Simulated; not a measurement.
# Geometry relaxation, with input and output: Rh₁₂Si (part 1 of 2)

The run: geometry relaxation of Rh₁₂Si (slab, 13 atoms in the cell). Method and program: DFT PBE, scalar-relativistic, plane waves, PAW, PAW set soft_1, no spin polarisation.

The structure derives from an entry of the Crystallography Open Database. The input holds or restrains some coordinates. Forces given for the steps count only the free coordinates. Figures and captions count atoms from 1; the log counts them from 0 in places.

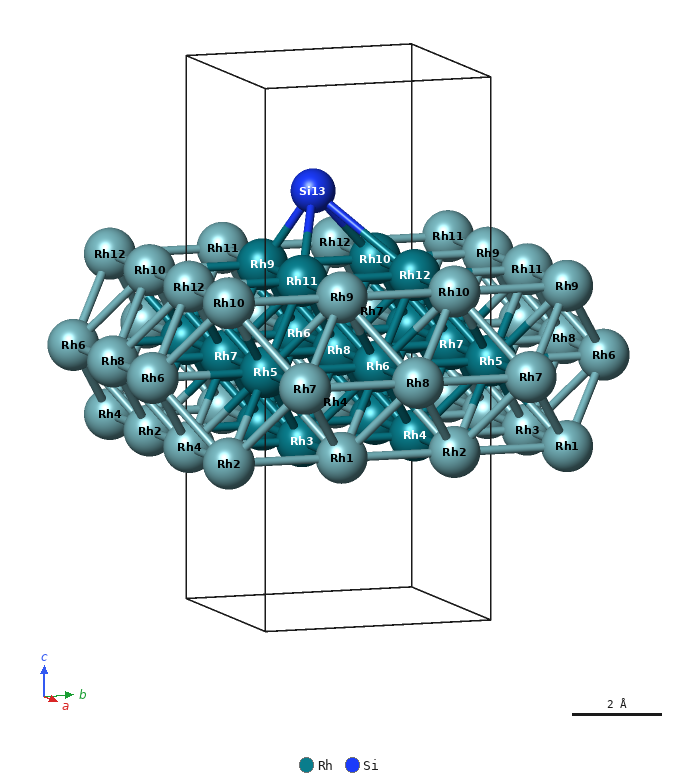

**Figure 1.** The structure as given in the input (ball-and-stick view of the cell of the calculation, with the vacuum cut short, seen slightly off an axis; neighbours outside the cell are drawn fainter; atoms are numbered from 1 in the order of the input). An atom can appear more than once, as a periodic image.

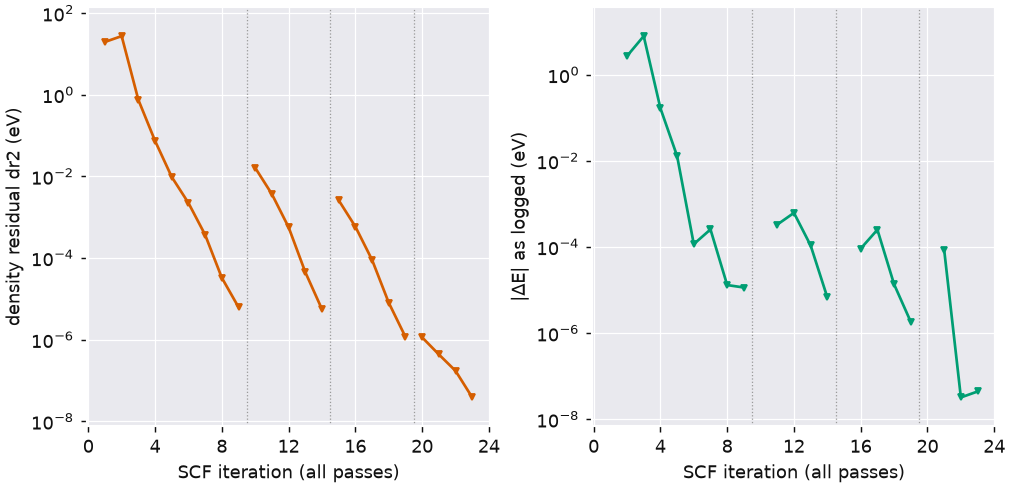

**Figure 2.** Convergence of the self-consistent field: density residual dr2 and size of the energy change against the SCF iteration. The dotted lines part the SCF passes of the relaxation: geometry steps, rejected trials and re-solves on a re-selected basis. The passes take 9, 5, 5 and 4 iterations.

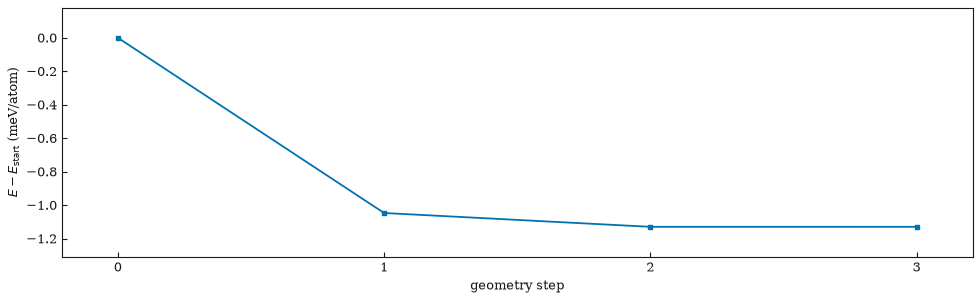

**Figure 3.** Progress of the restrained relaxation, step by step (the first geometry is step 0 here and step 1 in the log).

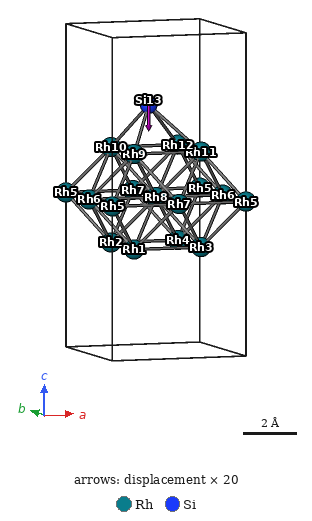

**Figure 4.** The starting structure with the displacements as pink arrows, magnified 20 times (ball-and-stick view of the cell of the calculation, with the vacuum cut short, seen slightly off an axis). After 3 geometry steps the energy has fallen by 1.1 meV per atom. The largest force component goes from 0.56 to 0.0078 eV/Å. The largest move is that of Si13, 0.052 Å. Rh stays in place. The cell stays as it was. Distances before and after: Rh9–Si13 2.179 → 2.138 Å, Rh10–Si13 2.682 → 2.649 Å, Rh12–Si13 3.105 → 3.076 Å. (Atoms are counted from 1 in the order of the input.)

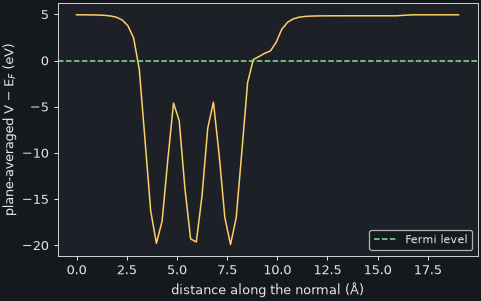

**Figure 5.** Plane average of the electrostatic potential energy of an electron across the cell, from the Fermi level. The vacuum level lies 4.85 eV above the Fermi level on the upper side and 4.96 eV on the lower.

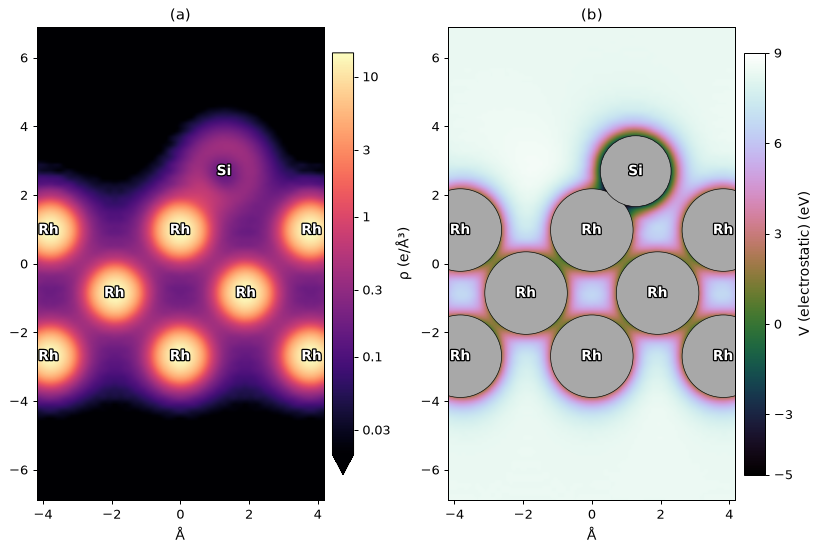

**Figure 6.** (a) valence pseudo-density; (b) electrostatic potential (local pseudopotential plus Hartree) felt by an electron on the (11̄0) plane of the calculation cell, a cut from vacuum to vacuum. Grey discs, where drawn, cover atomic cores. Atoms in the plane: Rh and Si. Si–Rh (2.14 Å): ρ at the midpoint is about 0.91 e/Å³. Rh–Rh (2.65 Å): ρ at the midpoint is about 0.37 e/Å³. The density dies away to nearly zero in the vacuum. The fields are those of the smooth PAW valence density.

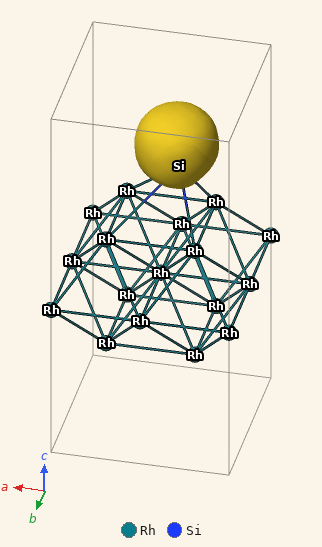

**Figure 7.** Isosurface of the ELF at 0.75 (yellow), seen at an oblique angle. Only the valence region is drawn (cores and ρ < 0.01 e/Å³ removed). Sticks mark near contacts. Profiles from the grid: Si–Rh (2.14 Å): the ELF is about 0.50 at the midpoint. Rh–Rh (2.65 Å): the ELF is about 0.20 at the midpoint (no localised pair between them).

The input and output of the run follow.

Input
```yaml
crystal:
  lattice:
    - [5.4165863251, 0.0, 0.0]
    - [0.0, 5.4165863251, 0.0]
    - [0.0, 0.0, 19.173739469]
  atoms:
    - { symbol: Rh, position: [0.25, 0.25, 0.2086186686] }
    - { symbol: Rh, position: [0.25, 0.75, 0.2086186686] }
    - { symbol: Rh, position: [0.75, 0.25, 0.2086186686] }
    - { symbol: Rh, position: [0.75, 0.75, 0.2086186686] }
    - { symbol: Rh, position: [0.0, 0.0, 0.3044995961] }
    - { symbol: Rh, position: [0.0, 0.5, 0.3044995961] }
    - { symbol: Rh, position: [0.5, 0.0, 0.3044995961] }
    - { symbol: Rh, position: [0.5, 0.5, 0.3044995961] }
    - { symbol: Rh, position: [0.25, 0.25, 0.4002213278] }
    - { symbol: Rh, position: [0.25, 0.75, 0.4002213278] }
    - { symbol: Rh, position: [0.75, 0.25, 0.4002213278] }
    - { symbol: Rh, position: [0.75, 0.75, 0.4002213278] }
    - { symbol: Si, position: [0.4166666667, 0.4166666667, 0.492337534] }
basis:
  ecutwfc: 420
kpoints:
  mp_grid: { grid: [5, 5, 1] }
hamiltonian:
  xc: pbe
  pseudopotentials: { kind: paw, paw: { folder: soft_1 } }
scf:
  occupations: { method: gaussian, width: 0.1 }
output:
  forces: true
  eigenvalues: true
  write_density: true
  write_potential: true
  elf: true
  volumetric_format: npy
relax:
  adjacent_minimum: "off"
  f_tol: 0.025
  max_steps: 16
  constraints:
    - { sites: [0, 1, 2, 3, 4, 5, 6, 7, 8, 9, 10, 11] }
    - { sites: [12], fix: xy }
efield:
  axis: 3
  dipole_correction: true
  ramp_width: 0.04
```

Launch command:
```bash
dft run input.yaml --threads 4 --pin off --max-ram 12288MiB --backend cpu --events-out ev --progress --plain --runs-dir out
```

Log
```
Engine: dft, aarch64-unknown-linux-gnu
Pseudopotentials: kind: paw
Pseudopotential: Rh, paw, valence charge 17, recommended cutoff 420 eV (normal), [file]
Pseudopotential: Si, paw, valence charge 4, recommended cutoff 420 eV (normal), [file]
Functional definition: PBE
  parameter kappa = 0.804
  parameter beta = 0.06672455060314922
  exchange = pbe_x(kappa = kappa, mu = beta*pi^2/3)
  correlation = pbe_c(beta = beta)
Crystal: 13 atoms, lattice volume = 562.546 Å³
Basis set: ecut = 420 eV, 10949 PW (Γ), exchange–correlation on 80×80×270 points (8 copies of the dense FFT grid, shifted against one another)
Bands: 125, of which v1, the nominal top of the filled ones, is band 104 counted from 1 (103 counted from 0)
Symmetry: 2 space group operations
Space group: Cm (ITA 8), of the structure as read, at distance tolerance 8.3e-5 Å
k-points: 9 of 25 (time reversal used)
Non-local potential: Rh, projectors of the file, l = 0: 3, l = 1: 2, l = 2: 2, l = 3: 1
Non-local potential: Si, projectors of the file, l = 0: 2, l = 1: 2, l = 2: 1
PAW form: soft (Blöchl's): semilocal exchange-correlation on the pseudo side does not see the compensation charge
PAW one-centre angular grid: Rh, 590 points (default); XC on 64 Gauss nodes
PAW one-centre angular grid: Si, 110 points (default); XC on 64 Gauss nodes
Initial density: superposition of atomic densities (neutral atoms: chi_scale 0, normalization atom)
Initial wavefunctions: pseudopotential atomic-orbital guess
Functional: x = pbe(κ = 0.804, μ = 0.2195149727645171), c = pbe(β = 0.06672455060314922)
SCF iter   1: F=—  HF=-77468.744309 eV  |F-HF|=—  |Δ(HF+E_count)|=         —  Δρ=5.32e-2  dr2=1.96e1  ethr=3.10e-3  p=0.000 e·Å  D=2.69e-5 V/Å  ΔV_dip=-0.00 eV  dr2_dipole=4.54e-1  V_vac-E_F(+/−)=5.84/5.84 eV  ⟨swp⟩=9.4  Hψ=5057  notcnv=0  defer=10
efield: sawtooth ramp at fractional position 0.8305 (placed from the atoms, in the widest stretch of the axis that holds none; the zero of the levels goes with the place), width 0.0400; the density the first Hamiltonian is built on has a dipole p = 0.000 e·Å; the dipole correction subtracts the counter field D = 2.69e-5 V/Å, which shifts the + side's vacuum level by -0.00 eV against the − side's; the planar-averaged density in the ramp window peaks in size at 4.8e-5 e/Å³
preconditioner: auto → LDOS  [metal: Δε(μ)=0.018 eV  Ē_g=5.239 eV  σ=0.100 eV  W_gap=0.10  n_scr=102 (ndim 8)  ℏωp=16.6 eV  f_vac=0.584  D(μ)=19.23/eV (n_scr^D=130)  β→1.0]
SCF iter   2: F=—  HF=-77471.450671 eV  |F-HF|=—  |Δ(HF+E_count)|=    2.71e0  Δρ=6.61e-2  dr2=2.72e1  ethr=3.10e-3  p=0.011 e·Å  D=3.46e-3 V/Å  ΔV_dip=-0.07 eV  dr2_dipole=2.28e-2  V_vac-E_F(+/−)=5.07/5.13 eV  ⟨swp⟩=3.1  Hψ=2930  notcnv=0  defer=87
SCF iter   3: F=—  HF=-77463.569226 eV  |F-HF|=—  |Δ(HF+E_count)|=    7.88e0  Δρ=1.16e-2  dr2=7.46e-1  ethr=3.10e-3  p=0.023 e·Å  D=7.36e-3 V/Å  ΔV_dip=-0.14 eV  dr2_dipole=1.32e-2  V_vac-E_F(+/−)=5.16/5.30 eV  ⟨swp⟩=2.8  Hψ=2437  notcnv=0  defer=71
SCF iter   4: F=—  HF=-77463.402473 eV  |F-HF|=—  |Δ(HF+E_count)|=   1.67e-1  Δρ=2.73e-3  dr2=7.37e-2  ethr=3.59e-4  p=0.020 e·Å  D=6.45e-3 V/Å  ΔV_dip=-0.12 eV  dr2_dipole=4.39e-3  V_vac-E_F(+/−)=4.99/5.12 eV  ⟨swp⟩=3.0  Hψ=2705  notcnv=0  defer=76
SCF iter   5: F=—  HF=-77463.389603 eV  |F-HF|=—  |Δ(HF+E_count)|=   1.29e-2  Δρ=9.29e-4  dr2=9.62e-3  ethr=3.55e-5  p=0.022 e·Å  D=6.93e-3 V/Å  ΔV_dip=-0.13 eV  dr2_dipole=4.95e-4  V_vac-E_F(+/−)=4.94/5.07 eV  ⟨swp⟩=2.1  Hψ=1648  notcnv=0  defer=76
SCF iter   6: F=—  HF=-77463.389487 eV  |F-HF|=—  |Δ(HF+E_count)|=   1.16e-4  Δρ=4.00e-4  dr2=2.22e-3  ethr=4.62e-6  p=0.020 e·Å  D=6.41e-3 V/Å  ΔV_dip=-0.12 eV  dr2_dipole=3.29e-5  V_vac-E_F(+/−)=4.89/5.01 eV  ⟨swp⟩=3.6  Hψ=2258  notcnv=0  defer=76
SCF iter   7: F=—  HF=-77463.389231 eV  |F-HF|=—  |Δ(HF+E_count)|=   2.55e-4  Δρ=1.86e-4  dr2=3.68e-4  ethr=1.07e-6  p=0.018 e·Å  D=5.90e-3 V/Å  ΔV_dip=-0.11 eV  dr2_dipole=2.51e-5  V_vac-E_F(+/−)=4.87/4.99 eV  ⟨swp⟩=2.1  Hψ=1558  notcnv=0  defer=76
SCF iter   8: F=—  HF=-77463.389219 eV  |F-HF|=—  |Δ(HF+E_count)|=   1.30e-5  Δρ=5.69e-5  dr2=3.26e-5  ethr=1.77e-7  p=0.017 e·Å  D=5.58e-3 V/Å  ΔV_dip=-0.11 eV  dr2_dipole=3.99e-6  V_vac-E_F(+/−)=4.87/4.97 eV  ⟨swp⟩=2.2  Hψ=1704  notcnv=0  defer=76
SCF iter   9: F=-77463.389230 eV  HF=-77463.389230 eV  |F-HF|=5.09e-8  |Δ(HF+E_count)|=   1.14e-5  Δρ=2.58e-5  dr2=6.21e-6  ethr=7.51e-9  p=0.017 e·Å  D=5.36e-3 V/Å  ΔV_dip=-0.10 eV  dr2_dipole=1.16e-7  V_vac-E_F(+/−)=4.86/4.97 eV  ⟨swp⟩=22.8  Hψ=10998  notcnv=0
SCF 1 converged in 9 iterations: F = -77463.389230 eV  dr2 = 6.21e-6
  greatest PAW one-centre occupation: 1.000 electrons in one spin orbital (limit 2), on the Rh atom at site 6 (counted from 0), in its partial waves of l = 0
relax step   1: F+E_penalty+E_count = -77463.38922992 eV  Δ(F+E_penalty+E_count) = +0.000e0 eV  max|allowed force component| = 5.630e-1 eV/Å  Δτ_max = 0.0000 Å  (9 SCF iters, dr2 threshold 1.56e-5 eV, accepted)
Initial density: handed on by an earlier stage of this run
Initial wavefunctions: those handed on with the density
iter 1 solved again at ethr=7.41e-6 eV; its pass at ethr=3.10e-3 eV (dr2=1.54e-2 eV) is discarded
SCF iter   1: F=—  HF=-77463.403895 eV  |F-HF|=—  |Δ(HF+E_count)|=         —  Δρ=9.00e-4  dr2=1.61e-2  ethr=7.41e-6  p=0.017 e·Å  D=5.36e-3 V/Å  ΔV_dip=-0.10 eV  dr2_dipole=2.52e-3  V_vac-E_F(+/−)=4.86/4.97 eV  ⟨swp⟩=2.0  Hψ=3043  notcnv=0  defer=77
efield: sawtooth ramp at fractional position 0.8305 (handed on by an earlier solve), width 0.0400; the density the first Hamiltonian is built on has a dipole p = 0.017 e·Å; the dipole correction subtracts the counter field D = 5.36e-3 V/Å, which shifts the + side's vacuum level by -0.10 eV against the − side's; the planar-averaged density in the ramp window peaks in size at 4.9e-5 e/Å³
preconditioner: auto → LDOS  [metal: Δε(μ)=0.020 eV  Ē_g=4.990 eV  σ=0.100 eV  W_gap=0.11  n_scr=102 (ndim 8)  ℏωp=16.6 eV  f_vac=0.591  D(μ)=21.18/eV (n_scr^D=162)  β→1.0]
SCF iter   2: F=—  HF=-77463.403565 eV  |F-HF|=—  |Δ(HF+E_count)|=   3.30e-4  Δρ=5.05e-4  dr2=3.65e-3  ethr=7.41e-6  p=0.017 e·Å  D=5.52e-3 V/Å  ΔV_dip=-0.11 eV  dr2_dipole=7.48e-5  V_vac-E_F(+/−)=4.86/4.96 eV  ⟨swp⟩=2.3  Hψ=1597  notcnv=0  defer=77
SCF iter   3: F=—  HF=-77463.402948 eV  |F-HF|=—  |Δ(HF+E_count)|=   6.17e-4  Δρ=2.07e-4  dr2=5.65e-4  ethr=1.76e-6  p=0.017 e·Å  D=5.36e-3 V/Å  ΔV_dip=-0.10 eV  dr2_dipole=1.64e-5  V_vac-E_F(+/−)=4.86/4.96 eV  ⟨swp⟩=2.3  Hψ=1807  notcnv=0  defer=77
SCF iter   4: F=—  HF=-77463.402840 eV  |F-HF|=—  |Δ(HF+E_count)|=   1.08e-4  Δρ=5.65e-5  dr2=4.48e-5  ethr=2.71e-7  p=0.017 e·Å  D=5.38e-3 V/Å  ΔV_dip=-0.10 eV  dr2_dipole=1.63e-6  V_vac-E_F(+/−)=4.86/4.96 eV  ⟨swp⟩=3.0  Hψ=1997  notcnv=0  defer=77
SCF iter   5: F=-77463.402845 eV  HF=-77463.402846 eV  |F-HF|=1.07e-6  |Δ(HF+E_count)|=   6.72e-6  Δρ=2.21e-5  dr2=5.51e-6  ethr=9.52e-9  p=0.017 e·Å  D=5.40e-3 V/Å  ΔV_dip=-0.10 eV  dr2_dipole=3.63e-7  V_vac-E_F(+/−)=4.86/4.96 eV  ⟨swp⟩=20.0  Hψ=11090  notcnv=0
SCF 2 converged in 5 iterations: F = -77463.402845 eV  dr2 = 5.51e-6
  Residual-converged pass: ⟨swp⟩=1.0  Hψ=1161  notcnv=0  max |occ|·‖R‖ = 6.9e-9 eV (tolerance 1.0e-8 eV)  dr2=5.51e-6  dr2_onsite=1.83e-7  max |Δocc| = 4.6e-11
relax step   2: F+E_penalty+E_count = -77463.40284532 eV  Δ(F+E_penalty+E_count) = -1.362e-2 eV  max|allowed force component| = 1.576e-1 eV/Å  Δτ_max = 0.0374 Å  (5 SCF iters, dr2 threshold 1.98e-5 eV, accepted)
SCF iter   1: F=—  HF=-77463.404273 eV  |F-HF|=—  |Δ(HF+E_count)|=         —  Δρ=3.69e-4  dr2=2.59e-3  ethr=1.12e-5  p=0.017 e·Å  D=5.40e-3 V/Å  ΔV_dip=-0.10 eV  dr2_dipole=3.19e-4  V_vac-E_F(+/−)=4.86/4.96 eV  ⟨swp⟩=2.0  Hψ=1949  notcnv=0  defer=51
efield: sawtooth ramp at fractional position 0.8305 (handed on by an earlier solve), width 0.0400; the density the first Hamiltonian is built on has a dipole p = 0.017 e·Å; the dipole correction subtracts the counter field D = 5.40e-3 V/Å, which shifts the + side's vacuum level by -0.10 eV against the − side's; the planar-averaged density in the ramp window peaks in size at 4.9e-5 e/Å³
preconditioner: auto → LDOS  [metal: Δε(μ)=0.020 eV  Ē_g=4.993 eV  σ=0.100 eV  W_gap=0.11  n_scr=102 (ndim 8)  ℏωp=16.6 eV  f_vac=0.592  D(μ)=21.19/eV (n_scr^D=162)  β→1.0]
SCF iter   2: F=—  HF=-77463.404181 eV  |F-HF|=—  |Δ(HF+E_count)|=   9.14e-5  Δρ=1.99e-4  dr2=5.83e-4  ethr=1.24e-6  p=0.017 e·Å  D=5.54e-3 V/Å  ΔV_dip=-0.11 eV  dr2_dipole=1.36e-5  V_vac-E_F(+/−)=4.85/4.96 eV  ⟨swp⟩=2.0  Hψ=1766  notcnv=0  defer=52
SCF iter   3: F=—  HF=-77463.403930 eV  |F-HF|=—  |Δ(HF+E_count)|=   2.51e-4  Δρ=8.42e-5  dr2=8.95e-5  ethr=2.80e-7  p=0.017 e·Å  D=5.50e-3 V/Å  ΔV_dip=-0.11 eV  dr2_dipole=1.09e-6  V_vac-E_F(+/−)=4.85/4.96 eV  ⟨swp⟩=3.0  Hψ=1966  notcnv=0  defer=52
SCF iter   4: F=—  HF=-77463.403917 eV  |F-HF|=—  |Δ(HF+E_count)|=   1.35e-5  Δρ=2.46e-5  dr2=7.98e-6  ethr=4.30e-8  p=0.017 e·Å  D=5.51e-3 V/Å  ΔV_dip=-0.11 eV  dr2_dipole=5.06e-8  V_vac-E_F(+/−)=4.85/4.96 eV  ⟨swp⟩=2.4  Hψ=1740  notcnv=0  defer=52
SCF iter   5: F=-77463.403919 eV  HF=-77463.403919 eV  |F-HF|=9.42e-8  |Δ(HF+E_count)|=   1.81e-6  Δρ=9.35e-6  dr2=1.16e-6  ethr=7.46e-10  p=0.017 e·Å  D=5.53e-3 V/Å  ΔV_dip=-0.11 eV  dr2_dipole=1.46e-7  V_vac-E_F(+/−)=4.85/4.96 eV  ⟨swp⟩=19.0  Hψ=10459  notcnv=0
SCF 3 converged in 5 iterations: F = -77463.403919 eV  dr2 = 1.16e-6
relax step   3: F+E_penalty+E_count = -77463.40391863 eV  Δ(F+E_penalty+E_count) = -1.073e-3 eV  max|allowed force component| = 7.659e-3 eV/Å  Δτ_max = 0.0142 Å  (5 SCF iters, dr2 threshold 1.55e-6 eV, accepted)
iter 1 solved again at ethr=5.46e-10 eV; its pass at ethr=3.10e-3 eV (dr2=1.14e-6 eV) is discarded
```

The PBE relaxation behind this (13 atoms in its input) needed 2.3 min on 4 threads of Arm Neoverse N1, with a peak memory of 1.7 GiB. The host was shared, so the time is rough. The program was a development build.
